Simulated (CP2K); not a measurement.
**CH3Br (SMILES CBr) at PM6**

Aim: the vertical ionisation energy of CH3Br at PM6, from 2 runs. 

Program for the calculation: CP2K 2026.2.

8 further runs of the same task are left out: 6 that didn't finish, 2 set aside as unsound or not needed.

**The experiment to reproduce.**

NIST CCCBDB quotes, for the gas: dipole moment 1.81 D.

The runs below are set against these values where they give the same quantity.

### 1 The system as given

CH3Br: 5 atoms, total charge 0, spin state singlet. SMILES: `CBr`. The shape is that of a PBE0-D4/def2-TZVP optimisation.

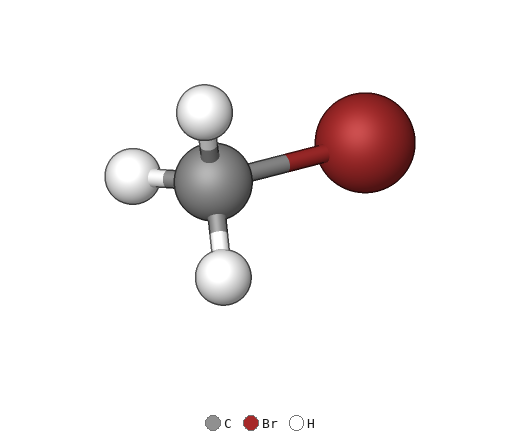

The structure, seen from a chosen angle (carbon grey, bromine red, hydrogen white).

### 2 The energy at PM6

Input file molecule.xyz:

```xyz
5

C     -0.106300     0.123600     0.088400
Br     1.001100    -1.164400    -0.833200
H      0.516500     0.973700     0.351300
H     -0.506300    -0.354100     0.978000
H     -0.905000     0.421200    -0.584500
```

Input file run.inp:

```
&GLOBAL
  PROJECT run
  RUN_TYPE ENERGY
  PRINT_LEVEL MEDIUM
&END

&FORCE_EVAL
  METHOD QUICKSTEP
  &DFT
    CHARGE 0
    MULTIPLICITY 1
    &QS
      METHOD PM6
      EPS_DEFAULT 1.0E-10
      &SE
        &COULOMB
          CUTOFF [angstrom] 50
          RC_RANGE [angstrom] 0
        &END
        &EXCHANGE
          CUTOFF [angstrom] 50
          RC_RANGE [angstrom] 0
        &END
      &END
    &END
    &POISSON
      PERIODIC NONE
      POISSON_SOLVER ANALYTIC
    &END
    &SCF
      SCF_GUESS ATOMIC
      EPS_SCF 1.0E-07
      MAX_SCF 100
      ADDED_MOS 8
      &DIAGONALIZATION
        ALGORITHM STANDARD
      &END
      &MIXING
        METHOD DIRECT_P_MIXING
        ALPHA 0.4
      &END
    &END
    &PRINT
      &MOMENTS
        PERIODIC F
        REFERENCE COM
        MAX_MOMENT 1
      &END
      &MO ON
        ENERGIES T
        OCCUPATION_NUMBERS T
        NDIGITS 6
        &EACH
          QS_SCF 0
        &END
        ADD_LAST NUMERIC
      &END
      &HIRSHFELD OFF
      &END
    &END
  &END
  &SUBSYS
    &CELL
      ABC [angstrom] 11.9 12.1 11.8
      PERIODIC NONE
    &END
    &TOPOLOGY
      COORD_FILE_NAME molecule.xyz
      COORD_FILE_FORMAT XYZ
      &CENTER_COORDINATES
      &END
    &END
  &END
&END
```

The run is started by

```
$ OMP_NUM_THREADS=1 cp2k.psmp -i run.inp > run.out 2>&1
```

The program printed:

```text
CP2K| version string:                                       CP2K version 2026.2
[...]
 GLOBAL| Method name                                                        CP2K
[...]
 GLOBAL| Run type                                                         ENERGY
[...]
                             - Atoms:                                          5
[...]
                             - Spherical basis functions:                     16
[...]
 Number of electrons:                                                         14
[...]
     1 P_Mix/Diag. 0.40E+00    0.0     0.66067747       -11.8071984400 -1.18E+01
[...]
    16 DIIS/Diag.  0.10E-07    0.0     0.00000006       -14.3868936156 -4.97E-14
  *** SCF run converged in    16 steps ***
  Core-core repulsion energy [eV]:                            426.82073499651699
  Core Hamiltonian energy [eV]:                              -610.12560226520793
  Two-electron integral energy [eV]:                         -416.36483482011721
  Electronic energy [eV]:                                    -818.30801967526645
  Total energy [eV]:                                         -391.48728467874952
  Atomic reference energy [eV]:                               391.25147738204566
  Heat of formation [kcal/mol]:                                -5.43784587558946
[...]
 SE_DIPOLE| Moment [Debye]          0.86011293      -1.00059981      -0.71618132
 SE_DIPOLE| Derivative [a.u.]       0.00000000       0.00000000       0.00000000
 ENERGY| Total FORCE_EVAL ( QS ) energy [hartree]            -14.386893615644791
[...]
```

Wall time 0.26 s (1 thread of Arm Neoverse V1, shared host).

### 3 The doublet cation at the same level

molecule.xyz is that of step 2.

Input file qs.inp:

```
&GLOBAL
  PROJECT_NAME qs
  RUN_TYPE ENERGY
  PRINT_LEVEL MEDIUM
&END GLOBAL

&FORCE_EVAL
  METHOD QUICKSTEP
  &DFT
    CHARGE 1
    MULTIPLICITY 2
    SPIN_POLARIZED T
    &QS
      METHOD PM6
      EPS_DEFAULT 1.0E-10
      &SE
        &COULOMB
          CUTOFF [angstrom] 50
          RC_RANGE [angstrom] 0
        &END COULOMB
        &EXCHANGE
          CUTOFF [angstrom] 50
          RC_RANGE [angstrom] 0
        &END EXCHANGE
      &END SE
    &END QS
    &POISSON
      PERIODIC NONE
      POISSON_SOLVER ANALYTIC
    &END POISSON
    &SCF
      SCF_GUESS ATOMIC
      EPS_SCF 1.0E-07
      MAX_SCF 100
      ADDED_MOS 8
      &DIAGONALIZATION
        ALGORITHM STANDARD
      &END DIAGONALIZATION
      &MIXING
        METHOD DIRECT_P_MIXING
        ALPHA 0.4
      &END MIXING
    &END SCF
    &PRINT
      &MOMENTS
        PERIODIC F
        REFERENCE COM
        MAX_MOMENT 1
      &END MOMENTS
      &MO ON
        ENERGIES T
        OCCUPATION_NUMBERS T
        NDIGITS 6
        &EACH
          QS_SCF 0
        &END EACH
        ADD_LAST NUMERIC
      &END MO
      &HIRSHFELD OFF
      &END HIRSHFELD
    &END PRINT
  &END DFT
  &SUBSYS
    &CELL
      ABC 11.9 12.1 11.8
      PERIODIC NONE
    &END CELL
    &TOPOLOGY
      COORD_FILE_NAME molecule.xyz
      COORD_FILE_FORMAT XYZ
      &CENTER_COORDINATES
      &END CENTER_COORDINATES
    &END TOPOLOGY
  &END SUBSYS
&END FORCE_EVAL
```

The run is started by

```
$ OMP_NUM_THREADS=1 cp2k.psmp -i qs.inp -o qs.out
```

The program printed:

```text
CP2K| version string:                                       CP2K version 2026.2
[...]
 GLOBAL| Method name                                                        CP2K
[...]
 GLOBAL| Run type                                                         ENERGY
[...]
                             - Atoms:                                          5
[...]
                             - Spherical basis functions:                     16
[...]
 Number of electrons:                                                          7
[...]
     1 P_Mix/Diag. 0.40E+00    0.0     0.31745637       -12.7153428947 -1.27E+01
[...]
    20 DIIS/Diag.  0.52E-07    0.0     0.00000008       -14.0060919410 -3.16E-13
  *** SCF run converged in    20 steps ***
  Core-core repulsion energy [eV]:                            426.82073499651699
  Core Hamiltonian energy [eV]:                              -567.11455238741883
  Two-electron integral energy [eV]:                         -481.66265349237727
  Electronic energy [eV]:                                    -807.94587913360749
  Total energy [eV]:                                         -381.12514413709044
  Atomic reference energy [eV]:                               391.25147738204566
  Heat of formation [kcal/mol]:                               233.51881065868992
[...]
 SE_DIPOLE| Moment [Debye]          1.18408199      -1.41754827      -1.06938550
 SE_DIPOLE| Derivative [a.u.]       0.00000000       0.00000000       0.00000000
 ENERGY| Total FORCE_EVAL ( QS ) energy [hartree]            -14.006091941011753
[...]
```

Wall time 0.28 s (1 thread of Arm Neoverse V1, shared host).

### 4 Outcome

Level: PM6.

| quantity | value |
| --- | --- |
| singlet CH3Br: total energy | -14.38689 Eh |
| singlet CH3Br: dipole moment | 1.50 D |
| singlet CH3Br: HOMO energy | -10.61 eV |
| singlet CH3Br: LUMO energy | -0.07 eV |
| singlet CH3Br: HOMO–LUMO gap | 10.55 eV |
| singlet CH3Br: heat of formation | -5.4 kcal/mol |
| doublet cation: total energy | -14.00609 Eh |
| doublet cation: HOMO energy (highest over α and β) | -17.51 eV |
| doublet cation: LUMO energy (lowest over α and β) | -10.09 eV |
| doublet cation: heat of formation | 233.5 kcal/mol |
| vertical ionisation energy (to the doublet cation) | 10.362 eV |

What this shows: Removing an electron at fixed nuclei costs 10.36 eV (239 kcal/mol). Experiment gives 1.81 D for the dipole moment (NIST CCCBDB), so the computed value is 0.31 D (17 %) too low.
